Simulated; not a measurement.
## A point defect in ZrSe3: an electron-density study

Supercell: a = 10.92 Å, b = 12.08 Å, c = 13.17 Å, α = 105.97°, β = 96.85°, γ = 110.35°.

All numbers below come from DFT PBE, scalar-relativistic, plane waves, PAW.

Core electrons are frozen (PAW), so the maps are meaningful between the atoms, not at the nuclei.

### 1. The defect

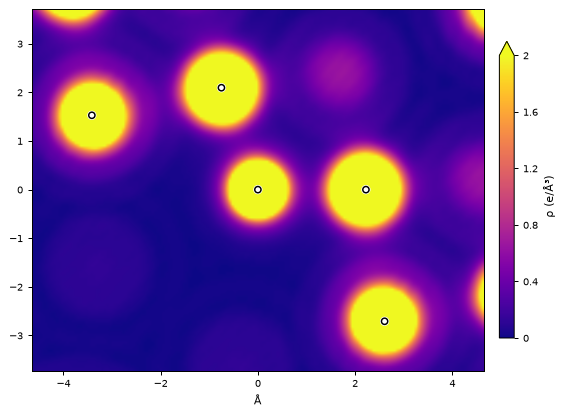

A point defect in ZrSe3, in a 64-site supercell (relaxed): valence pseudo-density, on a plane through the defect site (centre) and two of its neighbours; periodic copies of the defect may show near the edges. Circles mark nuclei.

Host space group P2_1/m; k mesh 1×1×1 (Γ alone, too coarse to place levels well against the band edges), Gaussian smearing of 0.05 eV; spin-polarised. The defect started at one place with small seeded moments; other sites and spin states weren't tried.

**Which defect is it: F on a selenium site, interstitial H or a zirconium vacancy?**

F on a selenium site: the site holds an atom whose density differs from that of its host twins. Counted by group (filled d shells left out), the cell holds 1 valence electron more than the perfect one, and no moment. The electron count is odd, yet no moment remains: both spins share partly filled bands (by smearing, or filled at some k-points only), which isn't shown to be the ground state.

### 2. States near the Fermi level

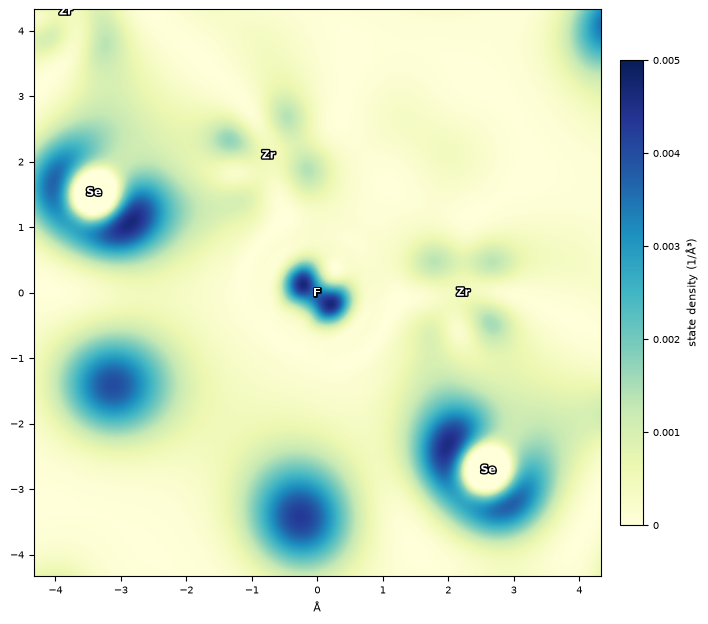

F on a selenium site in ZrSe3 (64-site supercell, relaxed). Density of the Kohn–Sham states between −0.15 and +0.03 eV from the Fermi level, scaled to one electron: a map on a plane through the defect site (centre) and two of its neighbours; periodic copies of the defect may show near the edges.

**Describe this state.**

The summed density of these states is spread over much of the cell: under 10 % lies on the three atoms within 2.7 Å of the site, out of 64.
- Shares are sums over atomic cells sized by the Bader volumes.
- Projected on a minimal set of atomic orbitals, a measure other than the cells, its character is Se 4p (90 %) and Zr 4d (10 %).
- The window holds 4 spin-orbitals, partly filled.
- The perfect supercell's gap on this k mesh is 0.4 eV (semilocal functionals narrow gaps, and a coarse mesh can miss the band edges).
- The defect cell has no gap at its Fermi level, and these states belong to a host band.

### 3. Another window

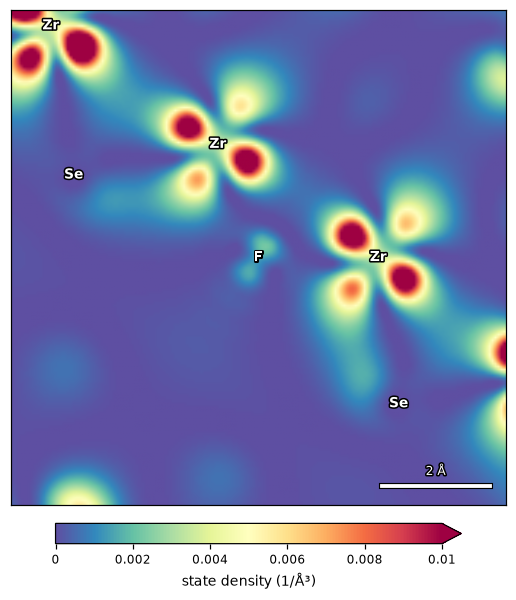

F on a selenium site in ZrSe3 (64-site supercell, relaxed). Density of the Kohn–Sham states between +0.67 and +0.73 eV from the Fermi level, scaled to one electron: a map on a plane through the defect site (centre) and two of its neighbours; periodic copies of the defect may show near the edges.

**Is this a localised defect state, and where does it sit?**

The summed density of these states is spread over much of the cell: under 10 % lies on the three atoms within 2.7 Å of the site, out of 64. Shares are sums over atomic cells sized by the Bader volumes. Projected on a minimal set of atomic orbitals, a measure other than the cells, its character is Zr 4d (70 %) and Se 4p (20 %). The window holds 2 spin-orbitals, empty. The perfect supercell's gap on this k mesh is 0.4 eV (semilocal functionals narrow gaps, and a coarse mesh can miss the band edges).

### 4. Changing the charge

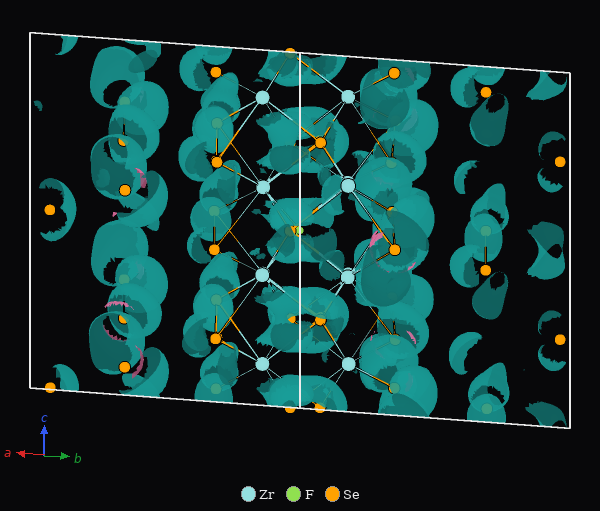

*F on a selenium site in ZrSe3 (64-site supercell, charge +1 at the neutral defect's positions). Change of density from the neutral defect, for each electron removed, positive where density is lost: teal surfaces at +0.0015 and pink ones at −0.0015 1/Å³, in the supercell (defect at the centre) seen along [110] (the regions close to the nuclei are left out). Cores are masked to 1.0 Å (Zr), 0.6 Å (F) and 0.8 Å (Se).*

Host space group P2_1/m; k mesh 1×1×1 (Γ alone, too coarse to place levels well against the band edges), Gaussian smearing of 0.05 eV; spin-polarised; the charge is compensated by a uniform background, with no correction for the cell's size. The F atom has relaxed 0.7 Å away from where it was put; distances are from its end position. The defect started at one place with small seeded moments; other sites and spin states weren't tried.

**Does the defect hold the charge?**

The map is the change of the whole density, so it holds the host's screening as well as the carrier: under 10 % of it stands above the even share that like atoms far from the site hold, and under 10 % lies on the three atoms within 2.7 Å of the site, out of 64. Shares are sums over atomic cells sized by the Bader volumes. Neither charge state keeps a moment in this calculation; in the one with an odd electron count both spins share partly filled bands, which isn't shown to be the ground state. The neutral cell has no gap at its Fermi level: its highest electrons sit in a partly filled band, so moments needn't be whole; PBE's narrow gaps, its spreading of carriers and the small cell can add to this.

Run times: 5.2 min (neutral defect), 13 s (perfect supercell), 3.5 min (state densities) and 4.4 min (charged defect), on 8 threads of Arm Neoverse V1 (shared host).
